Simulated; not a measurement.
# Run report: Lu$_{2}$Cr$_{2}$C$_{3}$, geometry relaxation (part 1 of 3)

- system: Lu$_{2}$Cr$_{2}$C$_{3}$ (C2/m, 7 atoms in the cell)
- method: DFT PBE, scalar-relativistic, plane waves, PAW, spin-polarised

The structure derives from a Materials Project entry. Figures and captions count atoms from 1; the log counts them from 0 in places.

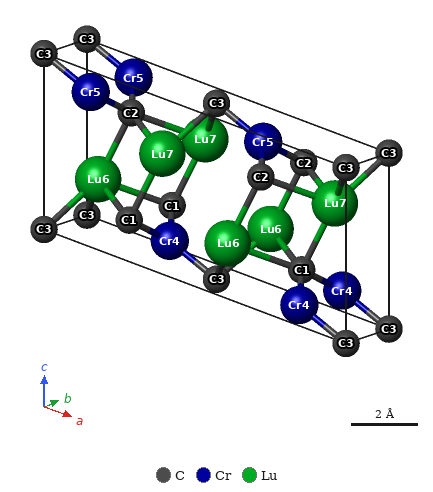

**Figure 1.** The input geometry (ball-and-stick view of the cell 2 times as large as that of the calculation, set on its symmetry axes, seen slightly off an axis; atoms are numbered from 1 in the order of the input). An atom can appear more than once, as a periodic image.

### Summary

| quantity | value |
| --- | --- |
| outcome | converged |
| space group (tolerance 0.01 Å) | C2/m (12) |
| electrons treated | 90 |
| free energy | −36975.5335 eV |
| Fermi energy | 16.293 eV |
| gap on the k-point mesh | none (metallic) |
| net moment of the cell | 0.00 μB |
| integrated absolute moment | 0.00 μB |
| pressure | −0.01 GPa |
| final volume | 89.20 Å³ |
| largest force (length of the vector) at the end | 0.003 eV/Å |
| final cell | a = 5.480 Å, b = 5.480 Å, c = 5.443 Å, α = 105.85°, β = 105.85°, γ = 34.72° |
| hardware | 8 threads of Arm Neoverse V1, 24 GiB of memory available, shared host |
| wall time | 4.3 min (CPU time 34 min) |
| peak memory | 1.5 GiB |

The electronic state found may not be the lowest one. The program warns: some starting moments were not kept.

### Input
```yaml
crystal:
  lattice:
    - [5.21081558, -1.65541351, 0.0]
    - [5.21081558, 1.65541351, 0.0]
    - [-1.52081417, 0.0, 5.19177233]
  atoms:
    - { symbol: C, position: [0.28203655, 0.28203655, 0.23625342] }
    - { symbol: C, position: [0.71796345, 0.71796345, 0.76374658] }
    - { symbol: C, position: [0.0, 0.0, 0.0] }
    - { symbol: Cr, position: [0.84536559, 0.84536559, 0.11828732], spin: 0.19 }
    - { symbol: Cr, position: [0.15463441, 0.15463441, 0.88171268], spin: 0.19 }
    - { symbol: Lu, position: [0.608099, 0.608099, 0.31501836] }
    - { symbol: Lu, position: [0.391901, 0.391901, 0.68498164] }
basis:
  ecutwfc: 420
kpoints:
  mp_grid: { grid: [10, 10, 6] }
hamiltonian:
  xc: pbe
scf:
  occupations: { method: gaussian, width: 0.05 }
  lower_state_search: "off"
output:
  forces: true
  stress: true
  eigenvalues: true
  populations: true
magnetization:
  spin_polarized: true
relax:
  adjacent_minimum: "off"
  f_tol: 0.005
  max_steps: 80
  cell: { stress_tol: 0.05 }
```

Launched with:
```bash
dft run input.yaml --threads 8 --pin off --max-ram 14336MiB --backend cpu --events-out ev --progress --plain --runs-dir out
```

### Output
```
Lu: projections on atomic orbitals take those of the free atom [Kr 4d10] 4f14 5s2 5p6 5d1 6s2, of charge +0.00 (hamiltonian.pseudopotentials.projection_atoms); the dataset's partial waves leave at most 5.1e-5 of an orbital's norm unspanned inside its sphere
Engine: dft, aarch64-unknown-linux-gnu
Pseudopotentials: kind: paw
Pseudopotential: C, paw, valence charge 4, recommended cutoff 420 eV (normal), C.paw
Pseudopotential: Cr, paw, valence charge 14, recommended cutoff 420 eV (normal), Cr.paw
Pseudopotential: Lu, paw, valence charge 25, recommended cutoff 420 eV (normal), Lu.paw
Functional definition: PBE
  parameter kappa = 0.804
  parameter beta = 0.06672455060314922
  exchange = pbe_x(kappa = kappa, mu = beta*pi^2/3)
  correlation = pbe_c(beta = beta)
Crystal: 7 atoms, lattice volume = 89.569 Å³
Basis set: ecut = 420 eV, 1759 PW (Γ), exchange–correlation on 80×80×80 points (8 copies of the dense FFT grid, shifted against one another)
Bands: 55, of which v1, the nominal top of the filled ones, is band 45 counted from 1 (44 counted from 0)
Symmetry: 4 space group operations
Space group: C2/m (ITA 12), of the structure as read, at distance tolerance 4.5e-5 Å
Magnetic group: BNS 12.58 (UNI 65), of the structure as read, at distance tolerance 4.5e-5 Å
k-points: 172 of 600
Non-local potential: C, projectors of the file, l = 0: 2, l = 1: 2, l = 2: 1
Non-local potential: Cr, projectors of the file, l = 0: 3, l = 1: 2, l = 2: 3, l = 3: 1
Non-local potential: Lu, projectors of the file, l = 0: 3, l = 1: 2, l = 2: 2, l = 3: 3
PAW form: soft (Blöchl's): semilocal exchange-correlation on the pseudo side does not see the compensation charge
PAW one-centre angular grid: C, 110 points (default); XC on 64 Gauss nodes
PAW one-centre angular grid: Cr, 590 points (default); XC on 64 Gauss nodes
PAW one-centre angular grid: Lu, 590 points (default); XC on 64 Gauss nodes
Initial density: superposition of atomic densities (chi_scale 0.1, normalization cell, long waves kept (reshape's long-wave potential 0.04 eV rms))
Starting moments: Σ|m| = 0.38 μB on 2 of 7 sites
Initial wavefunctions: pseudopotential atomic-orbital guess
Functional: x = pbe(κ = 0.804, μ = 0.2195149727645171), c = pbe(β = 0.06672455060314922)
SCF iter   1: F=—  HF=-36998.605012 eV  |F-HF|=—  |Δ(HF+E_count)|=         —  Δρ=1.86e-1 (↑1.86e-1 ↓1.70e-1)  dr2=1.67e2  dr2_m=6.02e-2  M=0.053 μB ∫|m|=0.081 μB  β_m=0.30  ethr=3.10e-3  ⟨swp⟩=6.6  Hψ=83081  notcnv=0  defer=24
preconditioner: auto → Kerker (q_TF=auto, 2.730 Å⁻¹)  [metal: Δε(μ)=0.005 eV  Ē_g=13.495 eV  σ=0.050 eV  W_gap=0.05  n_scr=36 (ndim 8)  ℏωp=32.8 eV  f_vac=0.000  D(μ)=2.85/eV (n_scr^D=18)]
spin=Collinear: Kerker preconditioning applied to the charge; magnetization (m = ρ↑ − ρ↓) channel mixes plain (no charge-response kernel on spin).
SCF iter   2: F=—  HF=-36976.603472 eV  |F-HF|=—  |Δ(HF+E_count)|=    2.20e1  Δρ=3.32e-2 (↑3.32e-2 ↓3.13e-2)  dr2=5.75e0  dr2_m=6.03e-3  M=0.171 μB ∫|m|=0.214 μB  β_m=0.30  ethr=3.10e-3  ⟨swp⟩=5.8  Hψ=59494  notcnv=0  defer=1177
SCF iter   3: F=—  HF=-36975.730621 eV  |F-HF|=—  |Δ(HF+E_count)|=   8.73e-1  Δρ=2.26e-2 (↑2.13e-2 ↓2.26e-2)  dr2=9.68e-1  dr2_m=1.19e-3  M=0.194 μB ∫|m|=0.245 μB  β_m=1.00  ethr=3.10e-3  ⟨swp⟩=3.7  Hψ=30909  notcnv=0  defer=1159
SCF iter   4: F=—  HF=-36975.972658 eV  |F-HF|=—  |Δ(HF+E_count)|=   2.42e-1  Δρ=2.92e-2 (↑2.92e-2 ↓2.68e-2)  dr2=3.42e0  dr2_m=1.39e-3  M=0.155 μB ∫|m|=0.204 μB  β_m=0.30  ethr=1.08e-3  ⟨swp⟩=5.3  Hψ=47162  notcnv=0  defer=1132
SCF iter   5: F=—  HF=-36975.552191 eV  |F-HF|=—  |Δ(HF+E_count)|=   4.20e-1  Δρ=9.60e-3 (↑9.60e-3 ↓8.97e-3)  dr2=3.69e-1  dr2_m=1.70e-4  M=0.201 μB ∫|m|=0.252 μB  β_m=1.00  ethr=1.08e-3  ⟨swp⟩=5.1  Hψ=41556  notcnv=0  defer=1123
SCF iter   6: F=—  HF=-36975.549381 eV  |F-HF|=—  |Δ(HF+E_count)|=   2.81e-3  Δρ=8.55e-3 (↑8.55e-3 ↓7.73e-3)  dr2=3.02e-1  dr2_m=1.73e-4  M=0.183 μB ∫|m|=0.235 μB  β_m=0.30  ethr=4.10e-4  ⟨swp⟩=4.2  Hψ=39526  notcnv=0  defer=1131
SCF iter   7: F=—  HF=-36975.518544 eV  |F-HF|=—  |Δ(HF+E_count)|=   3.08e-2  Δρ=1.88e-3 (↑1.88e-3 ↓1.87e-3)  dr2=1.18e-2  dr2_m=4.14e-6  M=0.197 μB ∫|m|=0.248 μB  β_m=1.00  ethr=3.35e-4  ⟨swp⟩=3.8  Hψ=30901  notcnv=0  defer=1131
SCF iter   8: F=—  HF=-36975.525597 eV  |F-HF|=—  |Δ(HF+E_count)|=   7.05e-3  Δρ=5.07e-3 (↑5.07e-3 ↓4.69e-3)  dr2=1.11e-1  dr2_m=3.41e-5  M=0.189 μB ∫|m|=0.240 μB  β_m=0.30  ethr=1.31e-5  ⟨swp⟩=3.6  Hψ=41917  notcnv=0  defer=1131
SCF iter   9: F=—  HF=-36975.516375 eV  |F-HF|=—  |Δ(HF+E_count)|=   9.22e-3  Δρ=1.37e-3 (↑1.37e-3 ↓1.36e-3)  dr2=8.29e-3  dr2_m=6.60e-7  M=0.195 μB ∫|m|=0.246 μB  β_m=0.30  ethr=1.31e-5  ⟨swp⟩=2.4  Hψ=31527  notcnv=0  defer=1131
SCF iter  10: F=—  HF=-36975.515973 eV  |F-HF|=—  |Δ(HF+E_count)|=   4.02e-4  Δρ=4.78e-4 (↑3.89e-4 ↓4.78e-4)  dr2=7.90e-4  dr2_m=3.24e-6  M=0.197 μB ∫|m|=0.248 μB  β_m=1.00  ethr=9.22e-6  ⟨swp⟩=1.7  Hψ=20719  notcnv=0  defer=1131
SCF iter  11: F=—  HF=-36975.516096 eV  |F-HF|=—  |Δ(HF+E_count)|=   1.23e-4  Δρ=4.22e-4 (↑4.22e-4 ↓3.01e-4)  dr2=5.09e-4  dr2_m=5.08e-6  M=0.201 μB ∫|m|=0.251 μB  β_m=1.00  ethr=8.78e-7  ⟨swp⟩=2.7  Hψ=36742  notcnv=0  defer=1131
SCF iter  12: F=—  HF=-36975.516089 eV  |F-HF|=—  |Δ(HF+E_count)|=   7.05e-6  Δρ=2.57e-4 (↑2.57e-4 ↓1.65e-4)  dr2=1.97e-4  dr2_m=2.66e-6  M=0.203 μB ∫|m|=0.254 μB  β_m=1.00  ethr=5.66e-7  ⟨swp⟩=1.3  Hψ=19181  notcnv=0  defer=1131
SCF iter  13: F=—  HF=-36975.516056 eV  |F-HF|=—  |Δ(HF+E_count)|=   3.31e-5  Δρ=9.96e-5 (↑4.14e-5 ↓9.96e-5)  dr2=1.41e-5  dr2_m=1.79e-6  M=0.205 μB ∫|m|=0.256 μB  β_m=1.00  ethr=2.18e-7  ⟨swp⟩=2.0  Hψ=32704  notcnv=0  defer=1131
SCF iter  14: F=—  HF=-36975.516066 eV  |F-HF|=—  |Δ(HF+E_count)|=   1.01e-5  Δρ=7.83e-5 (↑3.98e-5 ↓7.83e-5)  dr2=4.44e-6  dr2_m=2.07e-6  M=0.207 μB ∫|m|=0.258 μB  β_m=1.00  ethr=1.57e-8  ⟨swp⟩=2.2  Hψ=33662  notcnv=0  defer=1131
SCF iter  15: F=—  HF=-36975.516070 eV  |F-HF|=—  |Δ(HF+E_count)|=   3.88e-6  Δρ=5.67e-5 (↑5.67e-5 ↓4.50e-5)  dr2=6.96e-7  dr2_m=2.01e-6  M=0.209 μB ∫|m|=0.261 μB  β_m=0.30  ethr=4.94e-9  ⟨swp⟩=2.7  Hψ=34750  notcnv=0  defer=1131
Mixer restart at iter 15: flushing history
spin-set hold released at iteration 15 (site moments' squared step at or under half its running peak, from the soft ceiling on): the magnetisation degrees of freedom join the quasi-Newton model from the next iteration; the mixer history was flushed
SCF iter  16: F=—  HF=-36975.516075 eV  |F-HF|=—  |Δ(HF+E_count)|=   4.97e-6  Δρ=8.38e-5 (↑8.38e-5 ↓5.46e-5)  dr2=1.31e-6  dr2_m=3.87e-6  M=0.210 μB ∫|m|=0.262 μB  β_m=0.65  ethr=7.73e-10  ⟨swp⟩=2.8  Hψ=38378  notcnv=0  defer=1131
SCF iter  17: F=—  HF=-36975.516082 eV  |F-HF|=—  |Δ(HF+E_count)|=   6.74e-6  Δρ=9.71e-5 (↑9.71e-5 ↓9.36e-5)  dr2=2.03e-7  dr2_m=7.42e-6  M=0.213 μB ∫|m|=0.265 μB  β_m=0.82  ethr=7.73e-10  ⟨swp⟩=2.2  Hψ=34119  notcnv=0  defer=1131
SCF iter  18: F=—  HF=-36975.516088 eV  |F-HF|=—  |Δ(HF+E_count)|=   6.17e-6  Δρ=1.33e-4 (↑1.33e-4 ↓8.30e-5)  dr2=3.34e-6  dr2_m=9.52e-6  M=0.216 μB ∫|m|=0.270 μB  β_m=0.09  ethr=1.11e-10  ⟨swp⟩=16.8  Hψ=138793  notcnv=0
SCF iter  19: F=—  HF=-36975.516090 eV  |F-HF|=—  |Δ(HF+E_count)|=   1.98e-6  Δρ=8.05e-5 (↑7.98e-5 ↓8.05e-5)  dr2=1.13e-7  dr2_m=5.24e-6  M=0.218 μB ∫|m|=0.273 μB  β_m=0.09  ethr=2.26e-10  ⟨swp⟩=2.5  Hψ=35507  notcnv=0
SCF iter  20: F=—  HF=-36975.516097 eV  |F-HF|=—  |Δ(HF+E_count)|=   6.84e-6  Δρ=7.72e-5 (↑7.33e-5 ↓7.72e-5)  dr2=3.55e-7  dr2_m=4.55e-6  M=0.223 μB ∫|m|=0.279 μB  β_m=0.62  ethr=1.11e-10  ⟨swp⟩=8.6  Hψ=110215  notcnv=0
SCF iter  21: F=—  HF=-36975.516116 eV  |F-HF|=—  |Δ(HF+E_count)|=   1.95e-5  Δρ=8.32e-5 (↑8.32e-5 ↓6.88e-5)  dr2=2.81e-7  dr2_m=4.69e-6  M=0.238 μB ∫|m|=0.298 μB  β_m=0.30  ethr=1.26e-10  ⟨swp⟩=4.3  Hψ=54237  notcnv=0
SCF iter  22: F=—  HF=-36975.516128 eV  |F-HF|=—  |Δ(HF+E_count)|=   1.15e-5  Δρ=6.56e-5 (↑6.56e-5 ↓4.89e-5)  dr2=6.88e-7  dr2_m=2.49e-6  M=0.250 μB ∫|m|=0.314 μB  β_m=0.28  ethr=1.26e-10  ⟨swp⟩=3.9  Hψ=52817  notcnv=0
SCF iter  23: F=—  HF=-36975.516138 eV  |F-HF|=—  |Δ(HF+E_count)|=   1.03e-5  Δρ=3.47e-5 (↑3.47e-5 ↓2.94e-5)  dr2=4.65e-7  dr2_m=6.75e-7  M=0.266 μB ∫|m|=0.335 μB  β_m=0.84  ethr=1.26e-10  ⟨swp⟩=4.0  Hψ=52361  notcnv=0
SCF iter  24: F=—  HF=-36975.516142 eV  |F-HF|=—  |Δ(HF+E_count)|=   4.10e-6  Δρ=8.37e-6 (↑7.62e-6 ↓8.37e-6)  dr2=9.71e-8  dr2_m=4.33e-8  M=0.280 μB ∫|m|=0.354 μB  β_m=0.91  ethr=1.11e-10  ⟨swp⟩=8.4  Hψ=133582  notcnv=0
SCF iter  25: F=—  HF=-36975.516142 eV  |F-HF|=—  |Δ(HF+E_count)|=   4.26e-8  Δρ=5.40e-6 (↑5.00e-6 ↓5.40e-6)  dr2=6.10e-8  dr2_m=1.02e-8  M=0.283 μB ∫|m|=0.358 μB  β_m=0.80  ethr=1.08e-10  ⟨swp⟩=8.2  Hψ=104970  notcnv=0
iter 26 did not close the SCF: its close was put off for a magnetic moment that had not settled (scf_convergence_deferred on its scf_iter line)
SCF iter  26: F=-36975.516142 eV  HF=-36975.516142 eV  |F-HF|=1.62e-8  |Δ(HF+E_count)|=   1.93e-8  Δρ=2.72e-6 (↑2.72e-6 ↓1.69e-6)  dr2=1.43e-8  dr2_m=1.82e-9  M=0.282 μB ∫|m|=0.356 μB  β_m=0.87  ethr=6.77e-11  ⟨swp⟩=5.7  Hψ=83364  notcnv=0
iter 27 did not close the SCF: its close was put off for a magnetic moment that had not settled (scf_convergence_deferred on its scf_iter line)
SCF iter  27: F=-36975.516142 eV  HF=-36975.516142 eV  |F-HF|=2.12e-8  |Δ(HF+E_count)|=   2.09e-9  Δρ=2.81e-6 (↑1.21e-6 ↓2.81e-6)  dr2=2.04e-8  dr2_m=6.43e-10  M=0.282 μB ∫|m|=0.356 μB  β_m=0.66  ethr=1.59e-11  ⟨swp⟩=2.8  Hψ=74223  notcnv=0
SCF iter  28: F=-36975.516142 eV  HF=-36975.516142 eV  |F-HF|=1.05e-9  |Δ(HF+E_count)|=  2.98e-10  Δρ=3.48e-7 (↑3.48e-7 ↓3.48e-7)  dr2=9.05e-10  dr2_m=2.80e-11  M=0.282 μB ∫|m|=0.356 μB  ethr=1.59e-11  ⟨swp⟩=3.0  Hψ=71746  notcnv=0
SCF 1 converged in 28 iterations: F = -36975.516142 eV  dr2 = 9.05e-10
  greatest PAW one-centre occupation: 1.000 electrons in one spin orbital (limit 2), on the Cr atom at site 4 (counted from 0), in its partial waves of l = 0
relax step   1: F+E_penalty+E_count = -36975.51614198 eV  Δ(F+E_penalty+E_count) = +0.000e0 eV  max|allowed force component| = 2.213e-1 eV/Å  Δτ_max = 0.0000 Å  P = -0.416 GPa  Ω = 89.569 Å³  (28 SCF iters, dr2 threshold 1.00e-7 eV, accepted)
Crystal: 7 atoms, lattice volume = 89.448 Å³
Basis set: ecut = 420 eV, 1735 PW (Γ), exchange–correlation on 80×80×80 points (8 copies of the dense FFT grid, shifted against one another)
Initial density: handed on by an earlier stage of this run
Starting moments: Σ|m| = 0.38 μB on 2 of 7 sites; this step starts from the density that it was given
Initial wavefunctions: those handed on with the density
iter 1 solved again at ethr=4.83e-5 eV; its pass at ethr=3.10e-3 eV (dr2=4.35e-2 eV) is discarded
```
